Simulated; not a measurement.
**The (100) face of CsCl-type HfRu (6-atom slab): surface electronic structure**

How far below the vacuum do the levels of the (100) face of CsCl-type HfRu (6-atom slab) lie, and where along the normal do they sit? Spin–orbit coupling is left out of the bands unless a step names it.

Calculated with an electronic-structure code; DFT, PBEsol, plane-wave PAW, default files, scalar-relativistic, in the first sound run; inputs show where later runs differ.

### 1. The structure

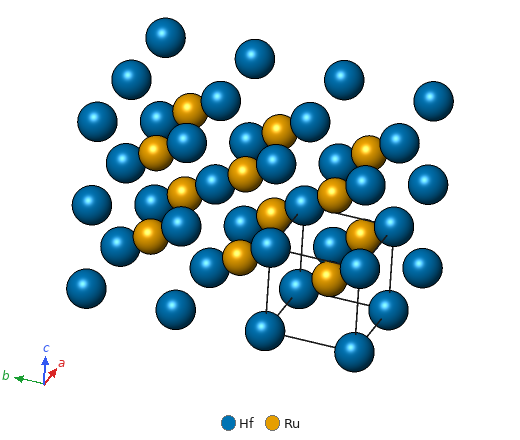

Start, viewed from a free direction; hafnium blue, ruthenium orange. 2×3×2 cells are drawn. Some periodic images of atoms are drawn too.

### 2. The crystal that the slab is cut from

The crystal itself, as given and without relaxation, is the reference for what the surface changes.

File input.yaml:

```yaml
crystal:
  lattice:
    - [3.233, 0.0, 0.0]
    - [0.0, 3.233, 0.0]
    - [0.0, 0.0, 3.233]
  atoms:
    - { symbol: Hf, position: [0.0, 0.0, 0.0] }
    - { symbol: Ru, position: [0.5, 0.5, 0.5] }
kpoints:
  mp_grid: { grid: [8, 8, 8] }
scf:
  occupations: { method: fermi_dirac, width: 0.05 }
  n_extra_bands: 4
hamiltonian:
  xc: pbesol
  pseudopotentials: { kind: paw }
output:
  forces: true
  stress: true
```

On the command line:

```console
$ dft run input.yaml --threads 4 --pin off --max-ram 14336MiB --backend cpu --events-out ev --progress --plain --runs-dir out
```

Numbers of over 12 decimals in the logs are rounded to 6 here.

What it wrote:

```text
scf.n_extra_bands = 4 over 21 filled bands (N_el = 42.0): the run solves 25 bands
Engine: dft, aarch64-unknown-linux-gnu
Pseudopotentials: kind: paw
Pseudopotential: Hf, paw, valence charge 26, recommended cutoff 420 eV (normal), Hf.paw
Pseudopotential: Ru, paw, valence charge 16, recommended cutoff 420 eV (normal), Ru.paw
Functional definition: PBEsol
  exchange = pbesol_x
  correlation = pbesol_c
Crystal: 2 atoms, lattice volume = 33.792 Å³
Basis set: ecut = 420 eV, 691 PW (Γ), exchange–correlation on 48×48×48 points (8 copies of the dense FFT grid, shifted against one another)
Bands: 25, of which v1, the nominal top of the filled ones, is band 21 counted from 1 (20 counted from 0)
Symmetry: 48 space group operations
Space group: Pm-3m (ITA 221), of the structure as read, at distance tolerance 3.2e-5 Å
k-points: 35 of 512
Non-local potential: Hf, projectors of the file, l = 0: 3, l = 1: 2, l = 2: 2, l = 3: 3
Non-local potential: Ru, projectors of the file, l = 0: 3, l = 1: 2, l = 2: 2, l = 3: 1
PAW form: soft (Blöchl's): semilocal exchange-correlation on the pseudo side does not see the compensation charge
PAW frozen core: Hf, regenerated for the run's functional, and the local potential with it (the file was generated under x = pbe(κ = 0.804, μ = 0.219515), c = pbe(β = 0.066725))
PAW frozen core: Ru, regenerated for the run's functional, and the local potential with it (the file was generated under x = pbe(κ = 0.804, μ = 0.219515), c = pbe(β = 0.066725))
PAW one-centre angular grid: Hf, 590 points (default); XC on 64 Gauss nodes
PAW one-centre angular grid: Ru, 590 points (default); XC on 64 Gauss nodes
Initial density: superposition of atomic densities (neutral atoms: chi_scale 0, normalization atom), corrected by the library's trained network
Initial wavefunctions: pseudopotential atomic-orbital guess
Functional: x = pbesol(κ = 0.804, μ = 0.123457), c = pbesol(β = 0.046)
SCF iter   1: F=—  HF=-21416.045924 eV  |F-HF|=—  |Δ(HF+E_count)|=         —  Δρ=1.74e-2  dr2=1.80e-1  ethr=1.77e-3  ⟨swp⟩=5.6  Hψ=3423  notcnv=0
preconditioner: auto → Resta (q_TF=auto, 2.829 Å⁻¹)  ε∞=7.4  [insulator: Δε(μ)=0.204 eV  Ē_g=14.321 eV  σ=0.050 eV  W_gap=0.60  n_scr=18 (ndim 8)  ℏωp=36.1 eV  f_vac=0.000  D(μ)=0.65/eV (n_scr^D=0)  ε∞_Penn≈7.4]
SCF iter   2: F=—  HF=-21416.028884 eV  |F-HF|=—  |Δ(HF+E_count)|=   1.70e-2  Δρ=7.09e-3  dr2=3.45e-2  ethr=4.28e-4  ⟨swp⟩=1.9  Hψ=1222  notcnv=0
preconditioner: auto → Kerker (q_TF=auto, 2.829 Å⁻¹)  [metal: Δε(μ)=0.026 eV  Ē_g=14.307 eV  σ=0.050 eV  W_gap=0.13  n_scr=18 (ndim 8)  ℏωp=36.1 eV  f_vac=0.000  D(μ)=0.69/eV (n_scr^D=0)]
SCF iter   3: F=—  HF=-21416.024731 eV  |F-HF|=—  |Δ(HF+E_count)|=   4.15e-3  Δρ=1.48e-3  dr2=8.91e-4  ethr=8.21e-5  ⟨swp⟩=2.0  Hψ=1014  notcnv=0
SCF iter   4: F=—  HF=-21416.024607 eV  |F-HF|=—  |Δ(HF+E_count)|=   1.24e-4  Δρ=4.42e-4  dr2=9.01e-5  ethr=2.12e-6  ⟨swp⟩=2.0  Hψ=1524  notcnv=0
SCF iter   5: F=—  HF=-21416.024464 eV  |F-HF|=—  |Δ(HF+E_count)|=   1.43e-4  Δρ=2.34e-4  dr2=6.74e-6  ethr=2.15e-7  ⟨swp⟩=2.1  Hψ=1589  notcnv=0
SCF iter   6: F=—  HF=-21416.024448 eV  |F-HF|=—  |Δ(HF+E_count)|=   1.57e-5  Δρ=7.49e-5  dr2=1.89e-6  ethr=1.61e-8  ⟨swp⟩=2.0  Hψ=1594  notcnv=0
SCF iter   7: F=—  HF=-21416.024448 eV  |F-HF|=—  |Δ(HF+E_count)|=   3.39e-7  Δρ=2.35e-5  dr2=1.24e-7  ethr=4.51e-9  ⟨swp⟩=2.8  Hψ=1521  notcnv=0
SCF iter   8: F=-21416.024448 eV  HF=-21416.024448 eV  |F-HF|=3.01e-9  |Δ(HF+E_count)|=   1.18e-8  Δρ=3.25e-6  dr2=1.16e-9  ethr=2.38e-10  ⟨swp⟩=4.3  Hψ=3079  notcnv=0
SCF 1 converged in 8 iterations: F = -21416.024448 eV  dr2 = 1.16e-9
  greatest PAW one-centre occupation: 0.999 electrons in one spin orbital (limit 2), on the Ru atom at site 1 (counted from 0), in its partial waves of l = 0
SCF converged after 8 iterations
Free energy (F): -21416.024448 eV
Harris-Foulkes:  -21416.024448 eV  (|F-HF|=3.01e-9)
Internal energy: -21416.018275 eV  (E = F + TS)
E sigma→0 (E₀):  -21416.021362 eV
Entropy (-TS):   -0.006173 eV (-3.086 meV/atom)
Fermi energy:    22.660781 eV
--- Per-component energies (eV) ---
  E_band       = 40.805638
  E_kinetic    = 940.726053
  E_local      = -6093.836697  (includes V_loc(G=0)·N_el)
  E_nonlocal   = -892.365158
  E_hartree    = 2699.194451
  E_xc         = -488.228645
  E_vxc        = -505.915300  (∫ρ·V_xc dr)
  E_paw        = -10208.211602  (= ΣΔE_a)
  E_vpaw       = 1193.808942  (= ΣTr[D̂ρ^β])
  E_aug_tail   = -0.000190  (compensation charges beyond the density's cutoff)
  E_ewald      = -7374.800875
  E_core_change = 1.504388  (= ΣΔE_core)
  E_smearing   = -0.006173  (= −TS)
  E_closure    = 0.000000  (closes the sum)
  Σ components = -21416.024448   (vs F -21416.024448, Δ=0.00e0)
--- Forces (eV/Å), atoms counted from 1 ---
  atom   1  Hf    -0.00000000     0.00000000     0.00000000
  atom   2  Ru     0.00000000    -0.00000000     0.00000000
  max |Σ_I F_I| component: 4.79e-29 eV/Å
--- Stress (GPa, compression-positive) ---
       -4.572426       0.000000       0.000000
        0.000000      -4.572426       0.000000
        0.000000       0.000000      -4.572426
  P = ⅓ Tr σ = -4.5724 GPa (-45.724 kbar)
```

Wall time 0.66 s (4 threads of Arm Neoverse V2, shared host); peak memory 0.33 GiB.

In the SCF lines HF is the Harris–Foulkes energy and dr2 the Hartree energy of the density residual, in eV; the loop may stop once dr2 is under the threshold and the program's other checks hold. Hψ counts applications of the Hamiltonian.

Numbers from this step:

```
free energy             : -21416.0244 eV
energy at zero smearing : -21416.0214 eV
smearing term TS        : 0.006173 eV
Fermi energy            : 22.66 eV
symmetry operations     : 48
pressure                : -4.572 GPa
```

At this lattice the functional leaves a pressure of -4.6 GPa, which narrows the bands against the functional's own equilibrium.

The run ends at a pressure of -4.57 GPa.

### 3. Relaxation

System of this step: HfRu. The cell holds 6 atoms: 3 Hf and 3 Ru. Cell: a = 3.233 Å, b = 3.233 Å, c = 22.082 Å, α = 90.0°, β = 90.0°, γ = 90.0°. It derives from HfRu. How the cell was made: stoichiometric; faces unlike. Regions: L1, 1 atom (1 Hf); L2, 1 atom (1 Ru); L3, 1 atom (1 Hf); mid, 1 atom (1 Ru); rest, 2 atoms (1 Hf and 1 Ru). Vacuum lies along c.

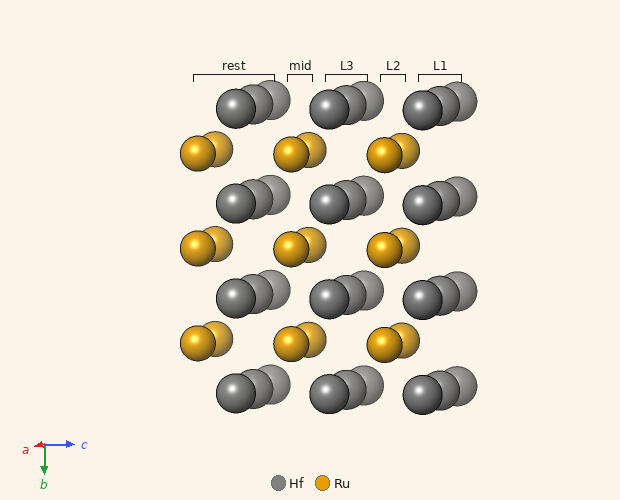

The cell of this step (hafnium grey, ruthenium orange). 2×3×1 cells are drawn. Some periodic images of atoms are drawn too.

Levels and vacuum steps follow bond lengths, so the atoms are relaxed first. 2 atoms are held to stand for the bulk. A dipole correction cancels the field between unlike faces.

File input.yaml:

```yaml
crystal:
  lattice:
    - [3.233, 0.0, 0.0]
    - [0.0, 3.233, 0.0]
    - [0.0, 0.0, 22.0825]
  atoms:
    - { symbol: Hf, position: [1.0, 1.0, 0.683006906] }
    - { symbol: Ru, position: [0.5, 0.5, 0.609804144] }
    - { symbol: Hf, position: [1.0, 1.0, 0.536601381] }
    - { symbol: Ru, position: [0.5, 0.5, 0.463398619] }
    - { symbol: Hf, position: [1.0, 1.0, 0.390195856] }
    - { symbol: Ru, position: [0.5, 0.5, 0.316993094] }
kpoints:
  mp_grid: { grid: [10, 10, 1] }
scf:
  occupations: { method: fermi_dirac, width: 0.05 }
  n_extra_bands: 8
hamiltonian:
  xc: pbesol
  pseudopotentials: { kind: paw }
output:
  forces: true
  write_potential: true
  volumetric_format: []
efield:
  axis: 3
  dipole_correction: true
relax:
  f_tol: 0.03
  max_steps: 45
  constraints: [{ sites: [4, 5] }]
```

What it wrote:

```text
[...]
Crystal: 6 atoms, lattice volume = 230.813 Å³
Basis set: ecut = 420 eV, 4513 PW (Γ), exchange–correlation on 48×48×300 points (8 copies of the dense FFT grid, shifted against one another)
Bands: 71, of which v1, the nominal top of the filled ones, is band 63 counted from 1 (62 counted from 0)
Symmetry: 8 space group operations
[...]
k-points: 21 of 100
[...]
SCF iter   1: F=—  HF=-64243.549924 eV  |F-HF|=—  |Δ(HF+E_count)|=         —  Δρ=1.63e-2  dr2=5.33e0  ethr=1.77e-3  p=0.024 e·Å  D=1.88e-2 V/Å  ΔV_dip=-0.41 eV  dr2_dipole=3.49e0  V_vac-E_F(+/−)=4.09/4.49 eV  ⟨swp⟩=6.0  Hψ=4930  notcnv=0
efield: sawtooth ramp at fractional position 0.9500 (placed from the atoms, in the widest stretch of the axis that holds none; the zero of the levels goes with the place), width 0.1000; the density the first Hamiltonian is built on has a dipole p = 0.024 e·Å; the dipole correction subtracts the counter field D = 1.88e-2 V/Å, which shifts the + side's vacuum level by -0.41 eV against the − side's; the planar-averaged density in the ramp window peaks in size at 1.1e-4 e/Å³
[...]
SCF iter   2: F=—  HF=-64243.875329 eV  |F-HF|=—  |Δ(HF+E_count)|=   3.25e-1  Δρ=2.88e-2  dr2=5.14e0  ethr=1.77e-3  p=-0.019 e·Å  D=-1.46e-2 V/Å  ΔV_dip=0.32 eV  dr2_dipole=3.34e-1  V_vac-E_F(+/−)=4.20/3.87 eV  ⟨swp⟩=2.5  Hψ=2527  notcnv=0
[...]
SCF iter   8: F=-64243.393635 eV  HF=-64243.393641 eV  |F-HF|=5.85e-6  |Δ(HF+E_count)|=   3.52e-6  Δρ=3.59e-5  dr2=8.61e-6  ethr=1.79e-8  p=-0.008 e·Å  D=-6.46e-3 V/Å  ΔV_dip=0.14 eV  dr2_dipole=1.28e-6  V_vac-E_F(+/−)=4.27/4.13 eV  ⟨swp⟩=12.9  Hψ=16747  notcnv=0
WARN: efield: at this solve's end the planar-averaged density reaches 4.71e-5 e/Å³ inside the ramp window [0.9047, 0.0953] (bound 1e-5 e/Å³); the window's nearer edge stands 4.90 Å from this solve's nearest atom along the axis. Its work functions, free energy, forces, stress, dipole, levels and responses can be off, and this figure does not tell by how much. A short vacuum, a low `basis.ecutwfc` or `basis.ecutrho_ratio` and negative occupations (`scf.occupations.method`) can put density there. See the manual's quickstart, § The vacuum guard
SCF 1 converged in 8 iterations: F = -64243.393635 eV  dr2 = 8.61e-6
[...]
relax step   1: F+E_penalty+E_count = -64243.39363491 eV  Δ(F+E_penalty+E_count) = +0.000e0 eV  max|allowed force component| = 1.104e0 eV/Å  Δτ_max = 0.0000 Å  (8 SCF iters, dr2 threshold 2.25e-5 eV, accepted)
[...]
iter 1 solved again at ethr=5.04e-4 eV; its pass at ethr=3.10e-3 eV (dr2=6.35e-1 eV) is discarded
SCF iter   1: F=—  HF=-64243.491865 eV  |F-HF|=—  |Δ(HF+E_count)|=         —  Δρ=1.07e-2  dr2=6.80e-1  ethr=5.04e-4  p=-0.008 e·Å  D=-6.46e-3 V/Å  ΔV_dip=0.14 eV  dr2_dipole=2.86e-2  V_vac-E_F(+/−)=4.28/4.14 eV  ⟨swp⟩=1.3  Hψ=4873  notcnv=0
efield: sawtooth ramp at fractional position 0.9500 (handed on by an earlier solve), width 0.1000; the density the first Hamiltonian is built on has a dipole p = -0.008 e·Å; the dipole correction subtracts the counter field D = -6.46e-3 V/Å, which shifts the + side's vacuum level by +0.14 eV against the − side's; the planar-averaged density in the ramp window peaks in size at 3.7e-5 e/Å³
[...]
SCF iter   2: F=—  HF=-64243.456299 eV  |F-HF|=—  |Δ(HF+E_count)|=   3.56e-2  Δρ=5.74e-3  dr2=1.62e-1  ethr=5.04e-4  p=0.000 e·Å  D=2.66e-4 V/Å  ΔV_dip=-0.01 eV  dr2_dipole=1.97e-2  V_vac-E_F(+/−)=4.12/4.13 eV  ⟨swp⟩=2.9  Hψ=2040  notcnv=0
[...]
SCF iter   7: F=-64243.445929 eV  HF=-64243.445948 eV  |F-HF|=1.90e-5  |Δ(HF+E_count)|=   1.74e-5  Δρ=5.80e-5  dr2=2.38e-5  ethr=6.05e-8  p=0.002 e·Å  D=1.72e-3 V/Å  ΔV_dip=-0.04 eV  dr2_dipole=6.66e-6  V_vac-E_F(+/−)=4.10/4.14 eV  ⟨swp⟩=11.7  Hψ=16331  notcnv=0
[...]
SCF 2 converged in 7 iterations: F = -64243.445929 eV  dr2 = 2.38e-5
relax step   2: F+E_penalty+E_count = -64243.44592877 eV  Δ(F+E_penalty+E_count) = -5.229e-2 eV  max|allowed force component| = 8.526e-1 eV/Å  Δτ_max = 0.1903 Å  (7 SCF iters, dr2 threshold 7.62e-5 eV, accepted)
SCF iter   1: F=—  HF=-64243.515981 eV  |F-HF|=—  |Δ(HF+E_count)|=         —  Δρ=1.01e-2  dr2=1.06e0  ethr=2.66e-3  p=0.002 e·Å  D=1.72e-3 V/Å  ΔV_dip=-0.04 eV  dr2_dipole=5.20e-1  V_vac-E_F(+/−)=4.06/4.10 eV  ⟨swp⟩=4.0  Hψ=2791  notcnv=0  defer=1
[...]
SCF iter   7: F=-64243.482042 eV  HF=-64243.482039 eV  |F-HF|=2.83e-6  |Δ(HF+E_count)|=   3.78e-6  Δρ=3.97e-5  dr2=6.37e-6  ethr=3.61e-8  p=-0.002 e·Å  D=-1.18e-3 V/Å  ΔV_dip=0.03 eV  dr2_dipole=5.52e-7  V_vac-E_F(+/−)=4.15/4.12 eV  ⟨swp⟩=13.0  Hψ=16959  notcnv=0
[...]
SCF 3 converged in 7 iterations: F = -64243.482042 eV  dr2 = 6.37e-6
relax step   3: F+E_penalty+E_count = -64243.48204228 eV  Δ(F+E_penalty+E_count) = -3.611e-2 eV  max|allowed force component| = 3.510e-1 eV/Å  Δτ_max = 0.1043 Å  (7 SCF iters, dr2 threshold 4.54e-5 eV, accepted)
[...]
relax step   4: F+E_penalty+E_count = -64243.48957520 eV  Δ(F+E_penalty+E_count) = -7.533e-3 eV  max|allowed force component| = 1.669e-2 eV/Å  Δτ_max = 0.0427 Å  (6 SCF iters, dr2 threshold 2.09e-5 eV, accepted)
[...]
SCF iter   6: F=-64243.489580 eV  HF=-64243.489580 eV  |F-HF|=3.54e-9  |Δ(HF+E_count)|=   3.76e-9  Δρ=1.22e-6  dr2=7.90e-9  ethr=7.94e-11  p=-0.002 e·Å  D=-1.56e-3 V/Å  ΔV_dip=0.03 eV  dr2_dipole=1.13e-9  V_vac-E_F(+/−)=4.17/4.13 eV  ⟨swp⟩=10.3  Hψ=12057  notcnv=0
[...]
SCF 5 converged in 6 iterations: F = -64243.489580 eV  dr2 = 7.90e-9
relax step   5: F+E_penalty+E_count = -64243.48957987 eV  Δ(F+E_penalty+E_count) = -4.669e-6 eV  max|allowed force component| = 1.631e-2 eV/Å  Δτ_max = 0.0000 Å  (6 SCF iters, accepted)
NSCF: frozen V_eff on 21 k-points
the band table was solved once a step of the walk had ended and its energy, with any forces and stress, was formed, with the checks that follow a solve (6173 applications of the Hamiltonian). They found nothing against the state; the energy, forces and stress were not computed again (output.eigenvalues in the input reference)
WARN: The output density's exchange-correlation potential varies sharply where the density is thin. Do not read a vacuum level from v_tot or v_xc, or from such a field of the output density. On a cell that repeats whose density bears no net charge and no dipole along the vacuum's axis use v_es (v_loc + v_h of the components); under efield.dipole_correction with no amplitude use v_es + v_field, which holds any externa [...]
SCF converged after 6 iterations
Free energy (F): -64243.489580 eV
[...]
Internal energy: -64243.442934 eV  (E = F + TS)
E sigma→0 (E₀):  -64243.466257 eV
Entropy (-TS):   -0.046646 eV (-7.774 meV/atom)
Fermi energy:    7.681958 eV
Dipole field:    D = -0.001605 V/Å  (p = -0.002047 e·Å, saw-weighted, corrected)
Work function:   Φ+ = 4.1661 eV   Φ− = 4.1313 eV
Levels:          The Fermi level and band energies are counted from a zero that moves with the ramp; work functions are not
Vacuum region:   at the solve's end the planar-averaged density reaches 3.50e-5 e/Å³ inside the ramp window [0.9047, 0.0953] (bound 1e-5 e/Å³)
[...]
--- Forces (eV/Å), atoms counted from 1 ---
  atom   1  Hf    -0.00000000     0.00000000     0.01631190
  atom   2  Ru     0.00000000     0.00000000     0.01573039
  atom   3  Hf     0.00000000     0.00000000    -0.00356945
  atom   4  Ru     0.00000000     0.00000000    -0.00220971
  atom   5  Hf    -0.00000000     0.00000000    -2.35364373
  atom   6  Ru     0.00000000     0.00000000     2.32746673
  max |Σ_I F_I| component: 8.61e-5 eV/Å
--- Band table (eV; the first three rows and the last of 21) ---
  k-point 0: bands = [... 59 lower, 6.4586, 7.1096, 7.1857, 7.1857, 7.5509, 7.6765, 7.8122, 8.4530, ... 4 higher]
  k-point 1: bands = [... 59 lower, 6.3073, 7.0003, 7.2151, 7.4064, 7.5782, 7.6724, 7.8792, 8.6198, ... 4 higher]
  k-point 2: bands = [... 59 lower, 6.0908, 6.7497, 7.2181, 7.4079, 7.4459, 8.1203, 8.2271, 8.8854, ... 4 higher]
  k-point 20: bands = [... 59 lower, 7.4626, 7.6135, 7.6135, 7.7944, 7.9246, 8.2271, 8.6644, 8.7612, ... 4 higher]
--- Relaxed structure (5 steps of the walk, 5 accepted, 0 SCFs on fresh bases) ---
  F+E_penalty+E_count = -64243.48957987 eV   max|allowed force component| = 1.631e-2 eV/Å
  atoms:
    - { symbol: Hf, position: [1.000000, 1.000000, 0.675584] }
    - { symbol: Ru, position: [0.500000, 0.500000, 0.609344] }
    - { symbol: Hf, position: [1.000000, 1.000000, 0.534188] }
    - { symbol: Ru, position: [0.500000, 0.500000, 0.463591] }
    - { symbol: Hf, position: [1.000000, 1.000000, 0.390196] }
    - { symbol: Ru, position: [0.500000, 0.500000, 0.316993094] }
```

Elapsed: 37 s, on 4 threads; peak memory 0.77 GiB.

Relaxation path:

```
step  energy less that of the first step (eV)  largest force component (eV/Å)
   1                                   0.0000                          1.1044
   2                                  -0.0523                          0.8526
   3                                  -0.0884                          0.3510
   4                                  -0.0959                          0.0167
   5                                  -0.0959                          0.0163
```

Forces are held to the 8 operations that the run works with; a distortion that breaks them can't arise in this run.

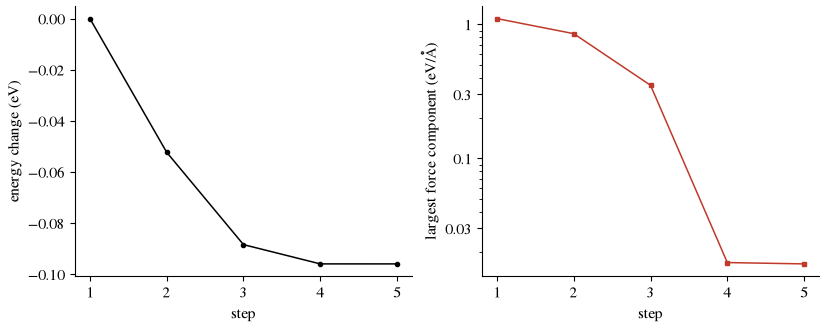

Energy and largest force along the relaxation.

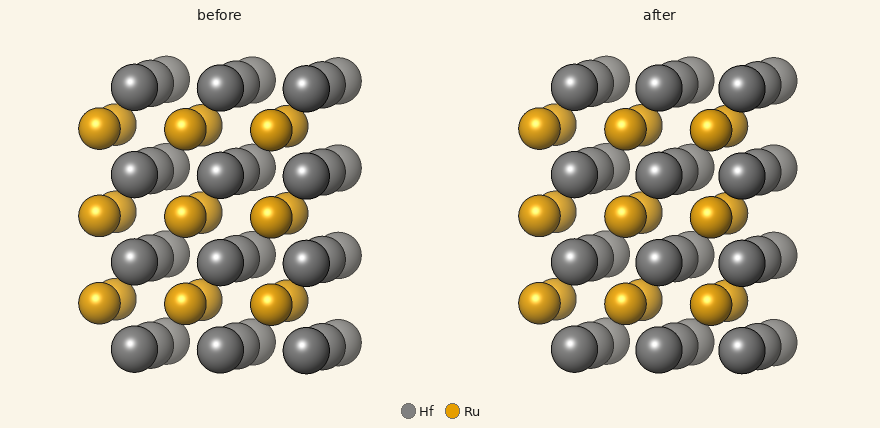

The structure before and after the relaxation, drawn at the same scale.

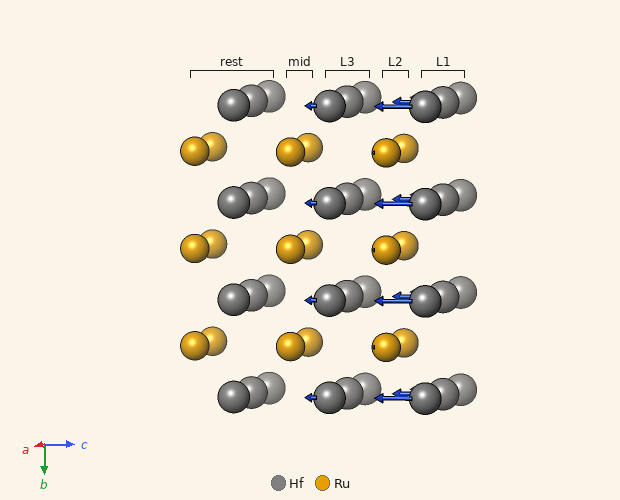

Displacements in the relaxation, exaggerated; the longest in the cell stands for 0.16 Å. 2×3×1 cells are drawn. Some periodic images of atoms are drawn too.

The atoms that moved most (Å):

```
atom     dx     dy      dz  length
 Hf1  0.000  0.000  -0.164   0.164
 Hf3  0.000  0.000  -0.053   0.053
 Ru2  0.000  0.000  -0.010   0.010
```

Final coordinates:

```xyz
6
Lattice="3.2330 0.0000 0.0000 0.0000 3.2330 0.0000 0.0000 0.0000 22.0825" Properties=species:S:1:pos:R:3
Hf    3.2330    3.2330   14.9186
Ru    1.6165    1.6165   13.4558
Hf    3.2330    3.2330   11.7962
Ru    1.6165    1.6165   10.2373
Hf    3.2330    3.2330    8.6165
Ru    1.6165    1.6165    7.0000
```

Numbers from this step:

* free energy: -64243.4896 eV
* energy at zero smearing: -64243.4663 eV
* smearing term TS: 0.04665 eV
* Fermi energy: 7.682 eV
* symmetry operations: 8
* work function, upper face: 4.165 eV
* work function, lower face: 4.132 eV

The relaxation ends 16 meV an atom lower, with a largest force component of 0.016 eV/Å on the free atoms.

[end of part 1 of 3]

[Logs are printed without paths, hosts, clocks, repeated set-up lines and the standing remarks that a program may print on its own settings, such as how far it seeks lower states.]

[Hosts, paths, dates, database ids (printed as entryN), source tags and the programs' standing remarks are cut or masked in the printed files.]

[Maps of the electrostatic potential energy from the program leave out the sawtooth potential of an applied field or a dipole correction, so their vacuum need not be flat; work functions include it.]
